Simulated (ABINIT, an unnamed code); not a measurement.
# CaS (Oldhamite): Bethe-Salpeter spectra with ABINIT, part 3 of 3

Aim: follow the lowest exciton of CaS (Oldhamite) as the mesh is refined.

ABINIT 10.8.3.22 (patched build) and the unnamed code; LDA and many-body steps on it, plane waves. Known limits of the many-body steps: not at the basis limit; coarse k mesh; bindings not settled in the k mesh.

So far. Step 13 (Empty states on the mesh, 8×8×8 mesh, 22 bands): On this mesh the gap is 2.173 eV.

The database entry behind the starting cell differs from later determinations by our own check (0.1 to 0.3 % short, probably kX units), so it need not match the best structure at ambient conditions.

### 14. Denser, shifted k mesh (8×8×8)

This step: Bethe-Salpeter equation on LDA with a scissors shift, plane waves, norm-conserving pseudopotentials.

Contents of run.abi:

```
acell 3*1.0 Angstrom
rprim 
  -0.000000000000 2.843000000000 2.843000000000
  2.843000000000 -0.000000000000 2.843000000000
  2.843000000000 2.843000000000 -0.000000000000
ntypat 2
znucl 20 16
natom 2
typat 1 2
xred 
  0.000000000000 0.000000000000 0.000000000000
  0.500000000000 0.500000000000 0.500000000000
pp_dirpath "pseudos"
pseudos "Ca.upf, S.upf"
ecut 30
ngkpt 8 8 8
nshiftk 1
shiftk 0.11 0.21 0.31
kptopt 3
chksymbreak 0
istwfk *1
occopt 1
irdwfk 1
optdriver 99
bs_calctype 1
mbpt_sciss 1.996 eV
bs_loband 6
nband 12
bs_exchange_term 1
bs_coulomb_term 21
bs_coupling 0
bs_algorithm 2
bs_freq_mesh 0 11 0.1 eV
zcut 0.15 eV
ecuteps 3
ecutwfn 15
inclvkb 2
mdf_epsinf 5.21
irdden 1
bs_haydock_niter 300
bs_haydock_tol -0.02 0
indata_prefix "in"
outdata_prefix "out"
tmpdata_prefix "tmp"
```

Launch:

```sh
abinit run.abi > log
```

Numbers of over 12 decimals in the logs are rounded to 6 here.

What it wrote:

```text
.Version 10.8.3.22 of ABINIT. v10.8.2 released Aug 2026.

 Symmetries : space group Fm -3 m (#225); Bravais cF (face-center cubic)
[... echo of the input left out ...]
== DATASET  1 ==================================================================
-   mpi_nproc: 1, omp_nthreads: -1 (-1 if OMP is not activated)

--- !DatasetInfo
iteration_state: {dtset: 1, }
dimensions: {natom: 2, nkpt: 512, mband: 12, nsppol: 1, nspinor: 1, nspden: 1, mpw: 889, }
cutoff_energies: {ecut:  15.0, pawecutdg:  -1.0, }
[...]
0.1000   4.5641   0.0045   3.5699   0.0015   3.8815   0.0022
   0.2000   4.5686   0.0090   3.5715   0.0030   3.8836   0.0044
[...]
0.8000   4.6613   0.0386   3.6022   0.0125   3.9279   0.0181
   0.9000   4.6887   0.0442   3.6111   0.0142   3.9407   0.0205

== END DATASET(S) ==============================================================
================================================================================

 -outvars: echo values of variables after computation  --------
           etotal      0.0000000000E+00
            nband          12
             nkpt         512
          spgroup         225
 [... the other variables as echoed above ...]

 Calculation completed.
```

Numbers from this step:

| Item | Value |
| --- | --- |
| direct gap of the transition levels | 4.983 eV |
| transitions in the window | 6144 |
| Coulomb term of one mesh cell | 0.2737 eV |

Mean over the three Cartesian directions of q; broadening 0.15 eV; transition window only. Limits: finite bands, cutoff and mesh; exciton not shown settled in the k mesh. Table of ε₂ by photon energy; read off at these points:

```csv
photon energy (eV),BSE,no electron-hole interaction,"Kohn-Sham, no shift"
0.00,0,0,0
0.50,0.011,0.0077,0.0231
1.00,0.0231,0.0159,0.0502
1.50,0.0374,0.0253,0.0885
2.00,0.0560,0.0368,0.155
2.50,0.0826,0.0520,0.324
3.00,0.125,0.0735,1.60
3.50,0.205,0.108,3.54
4.00,0.411,0.171,5.12
4.50,1.68,0.339,5.48
5.00,4.94,1.63,6.02
5.50,6.59,3.56,6.58
5.60,6.69,3.92,6.69
6.00,6.02,5.13,6.78
6.20,6.45,5.31,7.06
6.50,6.42,5.49,6.69
7.00,6.73,6.04,6.08
7.50,6.12,6.59,4.98
8.00,5.55,6.79,2.70
8.20,5.42,7.06,2.24
8.50,4.75,6.70,1.66
9.00,3.63,6.07,0.647
9.50,2.39,4.97,0.231
10.00,1.29,2.70,0.125
10.50,0.628,1.66,0.0859
```

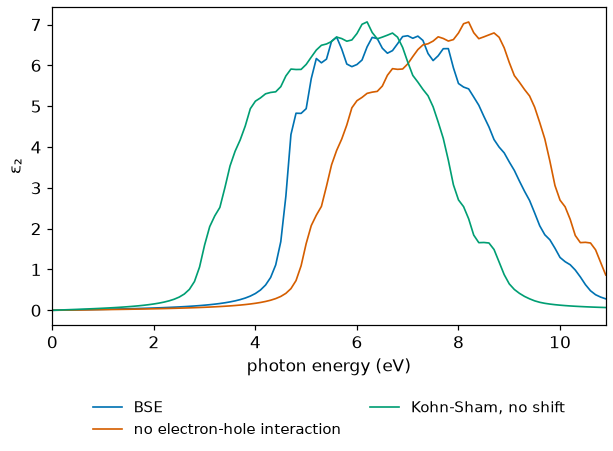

ε₂, plotted against photon energy.

### 15. Two recursion steps

Edit run.abi of step 14 so:

```diff
@@ -15,6 +15,6 @@
 ecut 30
-ngkpt 8 8 8
+ngkpt 4 4 4
 nshiftk 1
-shiftk 0.11 0.21 0.31
-kptopt 3
+shiftk 0 0 0
+kptopt 1
 chksymbreak 0
@@ -27,16 +27,14 @@
 bs_loband 6
-nband 12
+nband 11
 bs_exchange_term 1
-bs_coulomb_term 21
+bs_coulomb_term 11
 bs_coupling 0
 bs_algorithm 2
-bs_freq_mesh 0 11 0.1 eV
+bs_freq_mesh 0 8 0.05 eV
 zcut 0.15 eV
-ecuteps 3
+ecuteps 3.6
 ecutwfn 15
 inclvkb 2
-mdf_epsinf 5.21
-irdden 1
-bs_haydock_niter 300
-bs_haydock_tol -0.02 0
+irdscr 1
+bs_haydock_niter 2
 indata_prefix "in"
```

Launch:

```sh
abinit run.abi > log
```

What it wrote:

```text
.Version 10.8.3.22 of ABINIT. v10.8.2 released Aug 2026.

 Symmetries : space group Fm -3 m (#225); Bravais cF (face-center cubic)
[... echo of the input left out ...]
== DATASET  1 ==================================================================
-   mpi_nproc: 1, omp_nthreads: -1 (-1 if OMP is not activated)

--- !DatasetInfo
iteration_state: {dtset: 1, }
dimensions: {natom: 2, nkpt: 8, mband: 11, nsppol: 1, nspinor: 1, nspden: 1, mpw: 878, }
cutoff_energies: {ecut:  15.0, pawecutdg:  -1.0, }
electrons: {nelect:   1.60000000E+01, charge:   0.00000000E+00, occopt:   1.00000000E+00, tsmear:   1.00000000E-02, }

 Exciton: Calculation of dielectric properties by solving the Bethe-Salpeter equation
 in frequency domain and reciprocal space on a transitions basis set.
 Based on a program developed by L. Reining, V. Olevano, F. Sottile,
 S. Albrecht, and G. Onida. Incorporated in ABINIT by M. Giantomassi.

.Using double precision arithmetic ; gwpc =  8

[... cell and pseudopotentials left out ...]
--------------------------------------------------------------------------------

 ==== K-mesh for the wavefunctions ====
 Number of points in the irreducible wedge :     8
[... list of points left out ...]
 Together with 48 symmetry operations and time-reversal symmetry
 yields    64 points in the full Brillouin Zone.

 ==== Q-mesh for the screening function ====
 Number of points in the irreducible wedge :     8
[... list of points left out ...]
 Together with 48 symmetry operations and time-reversal symmetry
 yields    64 points in the full Brillouin Zone.

 vcoul_init : cutoff-mode = AUXILIARY_FUNCTION
 q-points for optical limit:   1
     1)      0.000010    0.000020    0.000030
 setmesh: FFT mesh size selected  =    20x   20x   20
[...]
q = (  0.987337  0.000000  0.000000) [r.l.u.]
 q = (  0.000000  0.987337  0.000000) [r.l.u.]
 q = (  0.000000  0.000000  0.987337) [r.l.u.]
 q = (  0.000000  0.855059  0.855059) [r.l.u.]
 q = (  0.855059  0.000000  0.855059) [r.l.u.]
 q = (  0.855059  0.855059  0.000000) [r.l.u.]
 Number of electrons calculated from density =   15.9965; Expected =   16.0000
 average of density, n =  0.051579
 r_s =    1.6665
 omega_plasma =   21.9074 [eV]

. Writing resonant excitonic Hamiltonian on file out_BSR; file size=   0.00 [Gb].
 Writing KS-RPA macroscopic dielectric function without local fields to file: out_RPA_NLF_MDF
 Writing GW-RPA macroscopic dielectric function without local fields to file: out_GW_NLF_MDF
 WARNING: Haydock algorithm did not converge within   2.00E-02 after 2 iterations.
 WARNING: Haydock algorithm did not converge within   2.00E-02 after 2 iterations.
 WARNING: Haydock algorithm did not converge within   2.00E-02 after 2 iterations.
 WARNING: Haydock algorithm did not converge within   2.00E-02 after 2 iterations.
 WARNING: Haydock algorithm did not converge within   2.00E-02 after 2 iterations.
 WARNING: Haydock algorithm did not converge within   2.00E-02 after 2 iterations.
 Writing EXC Macroscopic dielectric function to file: out_EXC_MDF

 Macroscopic dielectric function:
 omega [eV] <KS_RPA_nlf>  <GW_RPA_nlf>  <BSE>
   0.0000   4.6923   0.0000   3.5822   0.0000   6.7543   0.0000
   0.0500   4.6928   0.0029   3.5823   0.0009   6.7550   0.0041
   0.1000   4.6943   0.0059   3.5828   0.0018   6.7571   0.0082
[...]
0.4000   4.7238   0.0240   3.5916   0.0071   6.7979   0.0328
   0.4500   4.7322   0.0272   3.5942   0.0081   6.8095   0.0370

== END DATASET(S) ==============================================================
================================================================================

 -outvars: echo values of variables after computation  --------
           etotal      0.0000000000E+00
            nband          11
             nkpt           8
          spgroup         225
 [... the other variables as echoed above ...]

 Calculation completed.
```

The run ended normally, though the input holds a fault or crude settings.

The fault put into this input: two recursion steps.

### 16. The runs together

```csv
run,mesh,transitions,broadening (eV),direct gap (eV),lowest state (eV),binding (eV),mesh cell's term (eV),tallest peak (eV),height
excitons,4×4×4,1152,0.15,4.961,4.428,0.533,0.527,6.10,17.0
triplet (no exchange term),4×4×4,1152,0.15,4.961,4.398,0.563,0.527,-,-
beyond Tamm-Dancoff,4×4×4,1152,0.15,4.961,4.430,0.531,0.527,6.10,16.4
RPA with local fields (no direct term),4×4×4,1152,0.15,4.961,-,-,-,6.70,12.8
model screening,4×4×4,1152,0.15,4.961,-,-,0.547,6.10,16.7
"denser, shifted k mesh (6×6×6)",6×6×6,3888,0.15,5.001,-,-,0.365,6.70,8.39
"denser, shifted k mesh (8×8×8)",8×8×8,6144,0.15,4.983,-,-,0.274,7.00,6.73
```

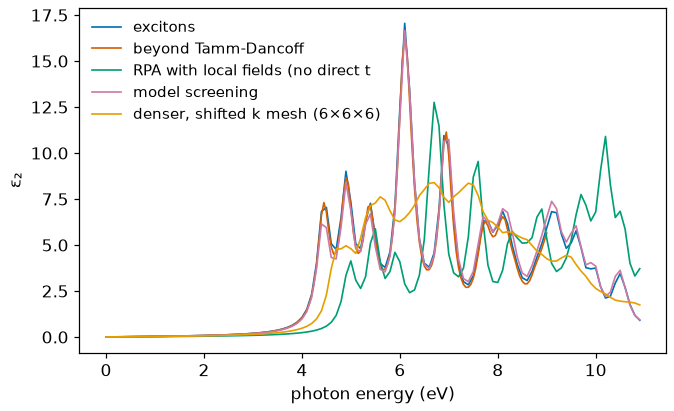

The spectra of the runs.

### 17. Summary of results

```
excitons                               : lowest state 4.428 eV (not settled in the k mesh)
triplet (no exchange term)             : lowest state 4.398 eV (not settled in the k mesh)
beyond Tamm-Dancoff                    : lowest state 4.430 eV (not settled in the k mesh)
RPA with local fields (no direct term) : tallest peak 6.7 eV
model screening                        : tallest peak 6.1 eV
denser, shifted k mesh (6×6×6)         : tallest peak 6.7 eV
denser, shifted k mesh (8×8×8)         : tallest peak 7.0 eV
```

**Reading.** On the 4×4×4 mesh the lowest exciton lies at 4.428 eV, 0.533 eV below the direct gap; one cell of the mesh carries a screened Coulomb term of 0.53 eV, so this binding is not shown settled. That state is dark or weak; the first strong one lies at 4.432 eV. Bindings below are those of the lowest state. Triplet (no exchange term), against «excitons (4×4×4)»: the lowest state moves by −0.030 eV (keys changed: bs_exchange_term and bs_freq_mesh). Triplets are dark. Beyond Tamm-Dancoff, against «excitons (4×4×4)»: the lowest state stays within 0.01 eV (keys changed: bs_coupling and bs_freq_mesh). RPA with local fields (no direct term), against «excitons (4×4×4)»: the tallest peak goes from 6.10 eV to 6.70 eV (keys changed: bs_coulomb_term, bs_algorithm, bs_haydock_niter and bs_haydock_tol). Model screening, against «excitons (4×4×4)»: the tallest peak stays (keys changed: bs_coulomb_term, bs_algorithm, irdscr, mdf_epsinf, irdden, bs_haydock_niter and bs_haydock_tol). Denser, shifted k mesh (6×6×6), against «model screening (4×4×4)»: the tallest peak goes from 6.10 eV to 6.70 eV (keys changed: ngkpt, shiftk, kptopt and ecuteps). Denser, shifted k mesh (8×8×8), against «denser, shifted k mesh (6×6×6)»: the tallest peak goes from 6.70 eV to 7.00 eV (keys changed: ngkpt, nband and the band window). For «beyond Tamm-Dancoff» the program prints the energy to 0.01 eV alone, so further digits and smaller shifts mean nothing. A rigid shift treats all transitions alike. In the G0W0 table the openings from the upper filled bands to the empty bands at the same k run from +1.55 to +3.14 eV (median +2.51), where the shift is +2.00 eV, so peaks stand off by such differences. Lines within a few meV of each other can be one level split by numerical noise, or distinct levels. Screening is static and electronic alone, and only transitions inside the band window count. The 4×4×4 mesh is coarse for this cell, which bears on the long-range parts of exchange and screening.

[Paths, hosts, dates, memory and timing lines, banners, echoed tables and standing remarks are left out of the program output.]

[Logs are printed without paths, hosts, clocks, repeated set-up lines and the standing remarks that a program may print on its own settings, such as how far it seeks lower states.]

[Runs of the session that timed out or met a known fault of the program may be left out.]

[Hosts, paths, dates, database ids (printed as entryN), source tags and the programs' standing remarks are cut or masked in the printed files.]

[G0W0 gaps are taken among the corrected bands and points alone; a level outside them can change the order at an edge.]

[Where the unnamed code stands beside ABINIT at settings called matched, ABINIT's density can come from a denser mesh and the files from another edition; pairs whose starting gaps differed by over 0.03 eV were left out, so agreement reads better than it is.]
